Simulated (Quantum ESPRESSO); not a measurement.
# Neighbours in BiPt, shell by shell

BiPt in the hexagonal space group P6₃/mmc, with a = 4.437 Å and c = 5.561 Å. The picture shows the structure after relaxing cell and atoms with PBE in Quantum ESPRESSO.

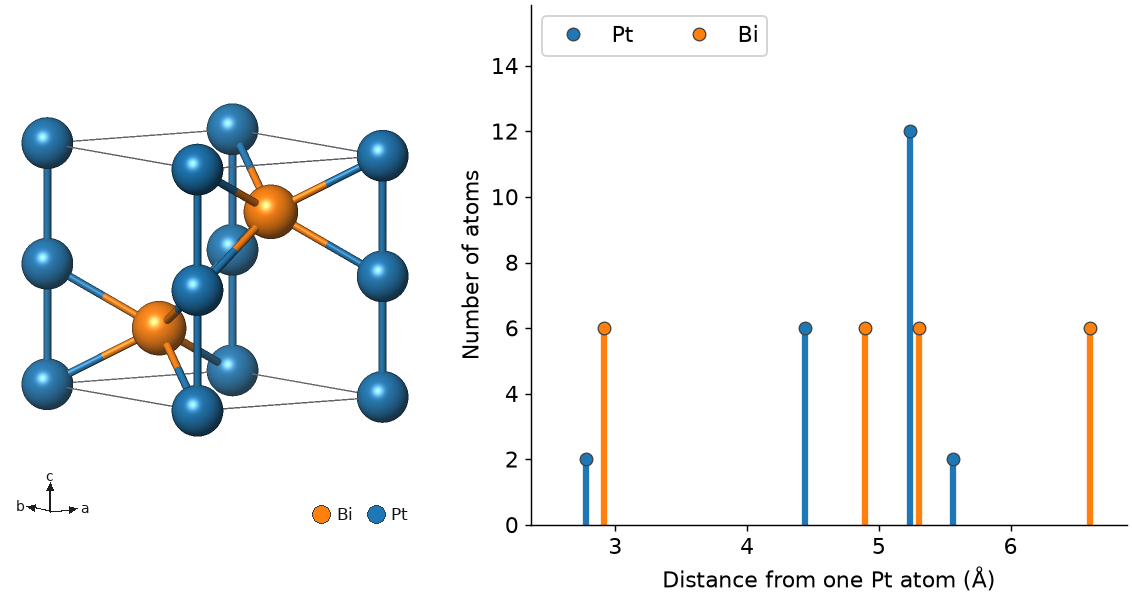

Counting outward from one Pt, the atoms come in shells: 2 Pt at 2.78 Å, 6 Bi at 2.91 Å, 6 Pt at 4.44 Å and 6 Bi at 4.89 Å. These are the distances at which a pair distribution function of the crystal peaks. The nearest atoms are Pt themselves.

```
distance (Å)  element  atoms
       2.781       Pt      2
       2.915       Bi      6
       4.437       Pt      6
       4.895       Bi      6
       5.236       Pt     12
       5.309       Bi      6
       5.561       Pt      2
       6.606       Bi      6
```

The run says nothing on whether this crystal structure is the stable one.

The run (Quantum ESPRESSO's pw.x, cell relaxation, PBE, BiPt, 4 atoms, k-mesh 9×9×6, cutoff 1142.9 eV) took 2.5 min on 8 MPI ranks of AMD EPYC 7B13 (Zen 3), shared host.

[This study's Quantum ESPRESSO runs used version 7.5.]
